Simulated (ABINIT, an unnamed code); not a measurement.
# Dysprosium (P6_3/mmc): electron-phonon coupling, part 6 of 6

Wanted: the coupling constant λ of Dysprosium (P6_3/mmc) at ambient pressure.

ABINIT 10.8.3; DFT PBE, scalar-relativistic, plane waves, PseudoDojo norm-conserving, 4f in core pseudopotentials.

So far, electron-phonon coupling constant: step 10 (electron-phonon sums) 0.821; step 11 (integration Gaussian, broadening 0.005 Ha) 0.670; step 12 (integration Gaussian, broadening 0.01 Ha) 0.521. Also logarithmic mean frequency weighted by the coupling (K): step 10 100; step 11 99.4; step 12 100.

### Step 14. The same in the unnamed code

A second program on the same cell, potentials, cutoff and meshes tests the implementation of the phonon response, not its convergence. Its couplings are summed in its own way.

This step: DFT PBE, scalar-relativistic, plane waves, norm-conserving pseudopotentials, 4f in core (unnamed code).

The input, input.yaml:

```yaml
crystal:
  lattice:
    - [3.6022165583, 0.0, 0.0]
    - [-1.8011082792, 3.1196110495, 0.0]
    - [0.0, 0.0, 5.6384606336]
  atoms:
    - { symbol: Dy, position: [0.3333333333, 0.6666666667, 0.25] }
    - { symbol: Dy, position: [0.6666666667, 0.3333333333, 0.75] }
kpoints:
  mp_grid: { grid: [12, 12, 6] }
hamiltonian:
  xc: pbe
  pseudopotentials:
    kind: nc
    paw: { Dy: "pseudopotentials/pbe/nc/lanthanide_3plus/Dy.nc.paw" }
    accuracy: standard
scf:
  occupations: { method: gaussian, width: 0.27211 }
output:
  eigenvalues: true
basis:
  ecutwfc: 517.016
phonons:
  method: dfpt
  qmesh: [4, 4, 2]
  temperatures: { t_max: 1000, t_step: 50 }
  qpath:
    path:
      - [[0.0, 0.0, 0.0], [0.5, 0.0, 0.0], [0.33333333, 0.33333333, 0.0], [0.0, 0.0, 0.0], [0.0, 0.0, 0.5], [0.5, 0.0, 0.5], [0.33333333, 0.33333333, 0.5], [0.0, 0.0, 0.5]]
      - [[0.5, 0.0, 0.5], [0.5, 0.0, 0.0]]
      - [[0.33333333, 0.33333333, 0.5], [0.33333333, 0.33333333, 0.0]]
    npoints: 10
  electrical_resistivity: { temperatures: [77, 300], mesh: [24, 24, 12] }
```

Run with:

```console
$ dft run input.yaml --threads 16 --pin off --max-ram 32768MiB --backend cpu --events-out ev --progress --plain --runs-dir out
```

Numbers of over 12 decimals in the logs are rounded to 6 here.

Log:

```text
Warning: basis.ecutwfc = 517.016 eV is below the records' recommended 625.861884 eV, and the density's cutoff is lower with it unless basis.ecutrho_ratio is high enough to keep the records' density cutoff: compare with a run at a higher cutoff
Engine: dft, aarch64-unknown-linux-gnu
Pseudopotentials: kind: nc
Pseudopotential: Dy, nc, valence charge 11, recommended cutoff 625.861884 eV (normal), <dir>
Functional definition: PBE
  parameter kappa = 0.804
  parameter beta = 0.066725
  exchange = pbe_x(kappa = kappa, mu = beta*pi^2/3)
  correlation = pbe_c(beta = beta)
Crystal: 2 atoms, lattice volume = 63.362 Å³
Basis set: ecut = 517.016 eV, 1701 PW (Γ), exchange–correlation on 54×54×96 points (8 copies of the dense FFT grid, shifted against one another)
Bands: 15, of which v1, the nominal top of the filled ones, is band 11 counted from 1 (10 counted from 0)
Symmetry: 24 space group operations
k-points: 76 of 864
Non-local potential: Dy, projectors of the file, l = 0: 2, l = 1: 2, l = 2: 2, l = 3: 1
Initial density: superposition of atomic densities (chi_scale 0.1, normalization cell)
Initial wavefunctions: pseudopotential atomic-orbital guess
Functional: x = pbe(κ = 0.804, μ = 0.219515), c = pbe(β = 0.066725)
SCF iter   1: F=—  HF=-2362.301384 eV  |F-HF|=—  |Δ(HF+E_count)|=         —  Δρ=1.24e-2  dr2=1.33e-1  ethr=3.10e-3  ⟨swp⟩=4.8  Hψ=5325  notcnv=0
preconditioner: auto → Kerker (q_TF=auto, 2.287 Å⁻¹)  [metal: Δε(μ)=0.017 eV  Ē_g=2.812 eV  σ=0.272 eV  W_gap=0.03  n_scr=10 (ndim 8)  ℏωp=11.4 eV  f_vac=0.000  D(μ)=3.44/eV (n_scr^D=34)]
SCF iter   2: F=—  HF=-2362.280772 eV  |F-HF|=—  |Δ(HF+E_count)|=   2.06e-2  Δρ=8.05e-3  dr2=5.86e-2  ethr=6.06e-4  ⟨swp⟩=2.1  Hψ=2469  notcnv=0
SCF iter   3: F=—  HF=-2362.270738 eV  |F-HF|=—  |Δ(HF+E_count)|=   1.00e-2  Δρ=1.48e-3  dr2=8.09e-4  ethr=2.66e-4  ⟨swp⟩=2.6  Hψ=2259  notcnv=0
SCF iter   4: F=—  HF=-2362.270429 eV  |F-HF|=—  |Δ(HF+E_count)|=   3.08e-4  Δρ=3.98e-4  dr2=8.95e-5  ethr=3.68e-6  ⟨swp⟩=3.1  Hψ=2535  notcnv=0
SCF iter   5: F=—  HF=-2362.270387 eV  |F-HF|=—  |Δ(HF+E_count)|=   4.20e-5  Δρ=5.49e-5  dr2=1.42e-6  ethr=4.07e-7  ⟨swp⟩=3.3  Hψ=2543  notcnv=0
SCF iter   6: F=—  HF=-2362.270387 eV  |F-HF|=—  |Δ(HF+E_count)|=   1.49e-8  Δρ=6.41e-6  dr2=2.42e-8  ethr=6.46e-9  ⟨swp⟩=3.1  Hψ=2393  notcnv=0
SCF iter   7: F=—  HF=-2362.270387 eV  |F-HF|=—  |Δ(HF+E_count)|=  9.78e-10  Δρ=9.72e-7  dr2=7.17e-10  ethr=1.10e-10  ⟨swp⟩=2.9  Hψ=2140  notcnv=0
SCF iter   8: F=—  HF=-2362.270387 eV  |F-HF|=—  |Δ(HF+E_count)|=  5.73e-11  Δρ=1.66e-7  dr2=1.42e-11  ethr=3.26e-12  ⟨swp⟩=3.3  Hψ=2254  notcnv=0
SCF iter   9: F=-2362.270387 eV  HF=-2362.270387 eV  |F-HF|=4.55e-13  |Δ(HF+E_count)|=  3.32e-11  Δρ=2.40e-8  dr2=4.60e-13  ethr=1.00e-12  ⟨swp⟩=11.3  Hψ=7950  notcnv=0
SCF 1 converged in 9 iterations: F = -2362.270387 eV  dr2 = 4.60e-13
NSCF: frozen V_eff on 76 k-points
NSCF: frozen V_eff on 172 k-points
DFPT response loops at q = (0, 0, 0) (fractional): preconditioner auto → Kerker (q_TF=auto, 2.287 Å⁻¹) (partly filled bands, converged f_vac=0.000); β = 1.00, the filter's whole step (`scf.mixing.beta` (0.50) is not read by the response loops under this deck's `scf.mixing.preconditioner`; to damp them name `kerker` or `kerker_dos`, under which they read `scf.mixing.beta`, and type it under 1.00, their step now; both keys bind the ground state too); Broyden in place of MSR1
NSCF: frozen V_eff on 344 k-points
DFPT response loops at q = (0, 0, -0.5) (fractional): mixed as the last ones told, above
NSCF: frozen V_eff on 624 k-points
DFPT response loops at q = (0, 0.25, 0) (fractional): mixed as the last ones told, above
NSCF: frozen V_eff on 624 k-points
DFPT response loops at q = (0, 0.25, -0.5) (fractional): mixed as the last ones told, above
NSCF: frozen V_eff on 344 k-points
DFPT response loops at q = (0, -0.5, 0) (fractional): mixed as the last ones told, above
NSCF: frozen V_eff on 344 k-points
DFPT response loops at q = (0, -0.5, -0.5) (fractional): mixed as the last ones told, above
NSCF: frozen V_eff on 1152 k-points
DFPT response loops at q = (0.25, 0.25, 0) (fractional): mixed as the last ones told, above
NSCF: frozen V_eff on 1152 k-points
DFPT response loops at q = (0.25, 0.25, -0.5) (fractional): mixed as the last ones told, above
SCF iter   1: F=—  HF=-2362.301384 eV  |F-HF|=—  |Δ(HF+E_count)|=         —  Δρ=1.24e-2  dr2=1.33e-1  ethr=3.10e-3  ⟨swp⟩=4.8  Hψ=5325  notcnv=0
SCF iter   2: F=—  HF=-2362.280772 eV  |F-HF|=—  |Δ(HF+E_count)|=   2.06e-2  Δρ=8.05e-3  dr2=5.86e-2  ethr=6.06e-4  ⟨swp⟩=2.1  Hψ=2469  notcnv=0
SCF iter   3: F=—  HF=-2362.270738 eV  |F-HF|=—  |Δ(HF+E_count)|=   1.00e-2  Δρ=1.48e-3  dr2=8.09e-4  ethr=2.66e-4  ⟨swp⟩=2.6  Hψ=2259  notcnv=0
SCF iter   4: F=—  HF=-2362.270429 eV  |F-HF|=—  |Δ(HF+E_count)|=   3.08e-4  Δρ=3.98e-4  dr2=8.95e-5  ethr=3.68e-6  ⟨swp⟩=3.1  Hψ=2535  notcnv=0
SCF iter   5: F=—  HF=-2362.270387 eV  |F-HF|=—  |Δ(HF+E_count)|=   4.20e-5  Δρ=5.49e-5  dr2=1.42e-6  ethr=4.07e-7  ⟨swp⟩=3.3  Hψ=2543  notcnv=0
SCF iter   6: F=—  HF=-2362.270387 eV  |F-HF|=—  |Δ(HF+E_count)|=   1.49e-8  Δρ=6.41e-6  dr2=2.42e-8  ethr=6.46e-9  ⟨swp⟩=3.1  Hψ=2393  notcnv=0
SCF iter   7: F=—  HF=-2362.270387 eV  |F-HF|=—  |Δ(HF+E_count)|=  9.78e-10  Δρ=9.72e-7  dr2=7.17e-10  ethr=1.10e-10  ⟨swp⟩=2.9  Hψ=2140  notcnv=0
SCF iter   8: F=—  HF=-2362.270387 eV  |F-HF|=—  |Δ(HF+E_count)|=  5.73e-11  Δρ=1.66e-7  dr2=1.42e-11  ethr=3.26e-12  ⟨swp⟩=3.3  Hψ=2254  notcnv=0
SCF iter   9: F=-2362.270387 eV  HF=-2362.270387 eV  |F-HF|=0.00e0  |Δ(HF+E_count)|=  6.37e-11  Δρ=2.43e-8  dr2=4.64e-13  ethr=1.00e-12  ⟨swp⟩=3.7  Hψ=3055  notcnv=0
SCF 2 converged in 9 iterations: F = -2362.270387 eV  dr2 = 4.64e-13
NSCF: frozen V_eff on 76 k-points
NSCF: frozen V_eff on 76 k-points
[...]
SCF converged after 9 iterations
Free energy (F): -2362.270387 eV
Harris-Foulkes:  -2362.270387 eV  (|F-HF|=4.55e-13)
Internal energy: -2362.141713 eV  (E = F + TS)
E sigma→0 (E₀):  -2362.206050 eV
Entropy (-TS):   -0.128674 eV (-64.337 meV/atom)
Fermi energy:    10.228891 eV
--- Per-component energies (eV) ---
  E_band       = -252.007568
  E_kinetic    = 574.392167
  E_local      = -1125.937844  (includes V_loc(G=0)·N_el)
  E_nonlocal   = 47.667015
  E_hartree    = 326.085758
  E_xc         = -594.409980
  E_vxc        = -400.300417  (∫ρ·V_xc dr)
  E_ewald      = -1589.938829
  E_smearing   = -0.128674  (= −TS)
  E_closure    = 0.000000  (closes the sum)
  Σ components = -2362.270387   (vs F -2362.270387, Δ=0.00e0)
--- Band table (eV; the first three rows and the last of 76) ---
  k-point 0: bands = [... 7 lower, -12.7008, 5.1291, 8.0729, 11.4872, 12.0442, 12.0442, 12.4151, 12.7491]
  k-point 1: bands = [... 7 lower, -12.7500, 5.3334, 7.9592, 11.2522, 11.9364, 11.9364, 12.2180, 12.5729]
  k-point 2: bands = [... 7 lower, -12.7703, 5.9061, 7.5036, 11.0211, 11.7350, 11.8502, 11.8502, 12.2264]
  k-point 75: bands = [... 7 lower, -12.8236, 9.6621, 9.6621, 9.8408, 9.8408, 10.7917, 10.7917, 13.2000]
--- Phonons (Γ-DFPT): 2 representative perturbations + reference (Σ response iterations 8) ---
  ASR residual: 4.252e-6 → 0.000e0 eV/Å²; symmetrization residual: 1.442e-10 eV/Å²
  ASR residual per site (eV/Å²): 4.25e-6 4.25e-6
  Γ frequencies (cm⁻¹): 0.00 0.00 0.00 63.24 63.24 107.24
--- Phonons (arbitrary-q DFPT): 8 irreducible q on the 4×4×2 mesh ---
  q = [0.0000, 0.0000, 0.0000] (star 1, of the zone-centre solve; hermiticity 4.19e-11, symmetrization 2.10e-11): -0.00 -0.00 0.00 63.24 63.24 107.24
  q = [0.0000, 0.0000, -0.5000] (star 1, 2 solved perturbations in 248 linear systems a pass and spin channel, the states on 172 of 864 k-point pairs; hermiticity 4.17e-9, symmetrization 2.09e-9): 46.30 46.30 46.30 46.30 81.50 81.50
  q = [0.0000, 0.2500, 0.0000] (star 6, 3 solved perturbations on 312 of 864 k-point pairs; hermiticity 1.97e-8, symmetrization 3.72e-10): 41.18 42.33 68.58 77.78 86.46 107.43
  q = [0.0000, 0.2500, -0.5000] (star 6, 3 solved perturbations on 312 of 864 k-point pairs; hermiticity 2.09e-8, symmetrization 2.65e-10): 62.23 62.23 62.84 62.84 93.63 93.63
  q = [0.0000, -0.5000, 0.0000] (star 3, 3 solved perturbations on 172 of 864 k-point pairs; hermiticity 6.91e-9, symmetrization 2.88e-10): 54.53 63.34 88.57 98.85 99.76 100.44
  q = [0.0000, -0.5000, -0.5000] (star 3, 3 solved perturbations on 172 of 864 k-point pairs; hermiticity 7.91e-9, symmetrization 2.77e-10): 66.01 66.01 74.92 74.92 100.33 100.33
  q = [0.2500, 0.2500, 0.0000] (star 6, 2 solved perturbations in 888 linear systems a pass and spin channel, the states on 576 of 864 k-point pairs; hermiticity 1.53e-8, symmetrization 2.44e-14): 65.14 69.60 75.40 94.49 94.59 98.73
  q = [0.2500, 0.2500, -0.5000] (star 6, 2 solved perturbations in 888 linear systems a pass and spin channel, the states on 576 of 864 k-point pairs; hermiticity 1.32e-8, symmetrization 9.40e-13): 51.91 51.91 88.45 88.45 101.73 101.73
  sum rule: each row above includes the acoustic sum rule's correction from the zone centre's row sums; it moved no ω² by more than (0.08 cm⁻¹)²
  mesh force constants: q→R imaginary residual 2.51e-18; ASR residual 4.252e-6 → 0.000e0 eV/Å²; symmetrization residual 2.220e-15 eV/Å²
  interpolated dispersion: 93 rows × 6 modes
  density of states and harmonic sums: on the 20×20×12 q-mesh, interpolated from the force constants of a 4×4×2 supercell (no non-analytic term)
  largest difference from the sums on the solved wave vectors: F 2.93e-2 eV, S 3.73e-5 and C_V 8.02e-6 eV/K
  zero-point energy: 0.028384 eV/cell   skipped modes (ω ≤ 0): 3   left out of the sums: 1.04e-4 of the cell's modes: C_V's classical limit lies that fraction below 3 k_B per atom; for a crystal, a wire or a layer, F and S can be off by more, and a phonons.interpolated_qmesh denser along its periods is the remedy for the sampling
--- Electrical resistivity: potentials and phonons of a 4×4×2 supercell ---
  scattering by harmonic phonons alone, with no dipole-dipole term; scattering by other electrons, impurities, surfaces and spin disorder is left out, and so is spin–orbit coupling
  the resistivity is that of a variational response, whose dependence on the energy is improved iteratively
  at the Fermi level of each mesh (of a tensor a third of its trace):
           mesh   spin    states/(eV spin)  plasma energy (eV)         λ      λ_tr    ħω_log (meV)
       24×24×12                     1.8794              4.3026    0.7424    0.8049           8.162
        12×12×6                     1.8368              4.2108    0.7186    0.7725           8.256
          6×6×3                     1.5888              3.7156    0.6168    0.7041           8.402
  resistivity on the deck's mesh, µΩ·cm:
     T (K)       trace/3  mesh converged            xx            yy            zz    lowest order   relaxation time
     77.00      1.2407e1              no      1.4888e1      1.4888e1      7.4462e0        1.2901e1          1.1949e1
    300.00      5.6251e1              no      6.7328e1      6.7328e1      3.4096e1        5.8041e1          5.4085e1
  mean free path at 77 K (of a tensor a third of its trace): 9.84 nm by what each carries, 8.71 by the Fermi surface alone
  Hall coefficient in a weak field at 77 K (a third of the trace): -1.176e-10 m³/C (as a tensor it moves by 13.6 % between the two finest meshes); by each state's relaxation time: -1.129e-10 m³/C; by a constant relaxation time: -1.017e-10 m³/C
  mean free path at 300 K (of a tensor a third of its trace): 2.15 nm by what each carries, 1.92 by the Fermi surface alone
  Hall coefficient in a weak field at 300 K (a third of the trace): -1.127e-10 m³/C (as a tensor it moves by 13.2 % between the two finest meshes); by each state's relaxation time: -1.087e-10 m³/C; by a constant relaxation time: -1.009e-10 m³/C
  the resistivity times a path that all electrons share, by the Fermi surface of the deck's mesh alone (a third of the trace): 1.089e-15 Ω·m²
  not converged in the mesh (λ; λ_tr; the resistivity at 77 K by 11.35 %; the resistivity at 300 K by 10.78 %): between neighbouring meshes, the two finest first, λ moves by 3.21 % and 14.17 %, λ_tr by 4.08 % and 10.41 % and the resistivity by up to 11.35 % and 36.39 %; an estimate, no bound, puts it up to 2.4e-7 % above the Boltzmann equation's exact value after up to 4 iterations (at most 30 are made, fewer where the estimate is under 1.0e-6 % of each spin channel's own resistivity)
  vibrations of 32 cells: unjudged by the run; compare a larger repeat
  the changes of the potential over all sites missed a rigid shift's by 0.00 % (the site terms' by 0.00 %)
  at the force constants' own smearing the fine mesh and the k-points of their solves give squared frequencies that differ by 0.8 % of the larger at the most, at (0, 0, 0)
```

The job ended after 3.4 min (16 threads of Arm Neoverse V1, shared host; peak memory 4.5 GiB).

This step gave:

```
sum-rule residual before enforcement                : 4.25e-6 eV/Å²
mean frequency                                      : 76.3 cm⁻¹
Debye temperature (second moment)                   : 147 K
logarithmic mean frequency                          : 73 cm⁻¹
electron-phonon coupling constant                   : 0.7424
logarithmic mean frequency weighted by the coupling : 94.7 K
highest optical zone-centre mode (no LO-TO term)    : 107.2 cm⁻¹
zero-point energy per atom                          : 14.19 meV
heat capacity at 300 K                              : 24.64 J/(mol atoms K)
vibrational entropy at 300 K                        : 51.25 J/(mol atoms K)
```

The alpha^2 F has structure finer than the step of the table below, so its rows give means over 0.5 meV, whole bins alone (the curve runs from 0.026 to 13.4 meV). Peaks (meV: height): 6.43: 0.623, 9.79: 0.495, 12.00: 0.751, 12.57: 0.765.

Alpha^2 F against phonon energy; means over each step:

```csv
phonon energy (meV),alpha^2 F
0.5,2.4e-5
1.0,4.3e-4
1.5,0.00181
2.0,0.00412
2.5,0.00733
3.0,0.0123
3.5,0.0195
4.0,0.0298
4.5,0.0442
5.0,0.0642
5.5,0.0935
6.0,0.219
6.5,0.593
7.0,0.564
7.5,0.449
8.0,0.395
8.5,0.317
9.0,0.354
9.5,0.404
10.0,0.398
10.5,0.334
11.0,0.335
11.5,0.330
12.0,0.484
12.5,0.625
13.0,0.246
```

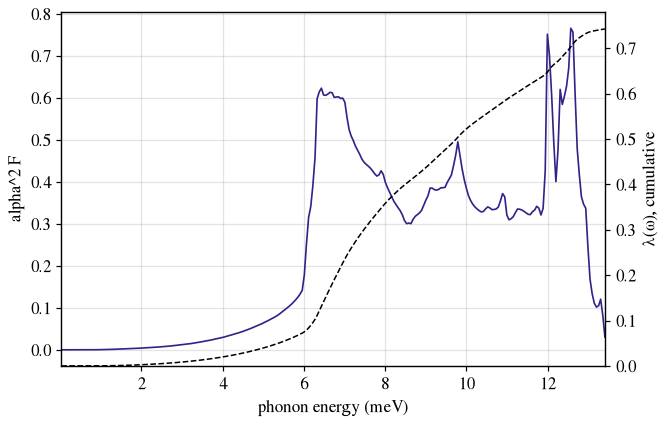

Alpha^2 F, plotted against phonon energy. The dashed line is the running λ.

### Step 15. The two compared: ABINIT PseudoDojo and the unnamed code, PseudoDojo

Numbers from this step:

| Item | Value |
| --- | --- |
| root-mean-square difference | 0.01 cm⁻¹ |
| largest difference | 0.03 cm⁻¹ |
| root-mean-square difference on the path | 0 cm⁻¹ |
| largest difference on the path | 0.1 cm⁻¹ |

The two runs side by side. Further quantities:

```csv
quantity,ABINIT PseudoDojo,"unnamed code, PseudoDojo"
λ,0.8208,0.742
ω_log (K),100.3,94.7
```

The interpolated bands of the two lie on top of each other.

At the solved wavevectors the largest difference (acoustic modes at Γ apart) is 0.03 % of the highest mode; λ differs by 11 %.

### Step 16. Results

* space group after relaxation: P6_3/mmc
* volume per atom: 31.7 Å³
* highest optical zone-centre mode (no LO-TO term): 107.3 cm⁻¹
* lowest optical zone-centre mode: 63.2 cm⁻¹
* q mesh: 4×4×2
* lowest mode on the q mesh (acoustic ones at the zone centre apart): 41.2 cm⁻¹
* zero-point energy per atom: 14.2 meV
* heat capacity at 300 K: 24.6 J/(mol atoms K)
* vibrational entropy at 300 K: 51.2 J/(mol atoms K)
* electron-phonon coupling constant: 0.821
* logarithmic mean frequency weighted by the coupling: 100.3 K
* density of states at the Fermi level: 3.88 states/eV/cell
* imaginary modes on the q mesh: none
* largest difference from the unnamed code, PseudoDojo: 0.03 cm⁻¹

**Reading.** These meshes don't fix the electron-phonon coupling of Dysprosium (P6_3/mmc): λ on the q mesh runs from 0.52 to 0.82 with the way of summing. Dysprosium (P6_3/mmc) is dynamically stable on the 4×4×2 mesh; its spectrum reaches 108 cm⁻¹. At the PBE level the optical modes of Dysprosium (P6_3/mmc) at the zone centre run from 63 to 107 cm⁻¹. The base run prints -1.7 GPa, mostly the error of a finite basis; the relaxation, with a smoothed and higher cutoff, had brought the cell to rest. An error of this size shows a cutoff that is short for these files. λ is 0.82 by tetrahedra on the dense mesh and 0.74 by the unnamed code's sums without a broadening; neither is converged in the meshes. ABINIT PseudoDojo and the unnamed code, PseudoDojo agree to 0.03 cm⁻¹ (0.03 % of the highest mode compared) on all solved modes but the acoustic ones at Γ. These are harmonic frequencies at zero temperature: anharmonic shifts and linewidths and thermal expansion are left out. Spin-orbit coupling is left out, which can matter for the heavy elements here. In a metal the frequencies hang on the k mesh and the smearing, most of all near Kohn anomalies. The 4f electrons are frozen in the core as for a trivalent ion, so their moments and any magnetic order are left out. The unnamed code warns that the cutoff lies 17 % under the one recommended for these files; agreement at one cutoff is not convergence.

[Host names and launcher messages were left out of these logs when they were recorded.]

[Logs are printed without paths, hosts, clocks, repeated set-up lines and the standing remarks that a program may print on its own settings, such as how far it seeks lower states.]

[Hosts, paths, dates, database ids (printed as entryN), source tags and the programs' standing remarks are cut or masked in the printed files.]
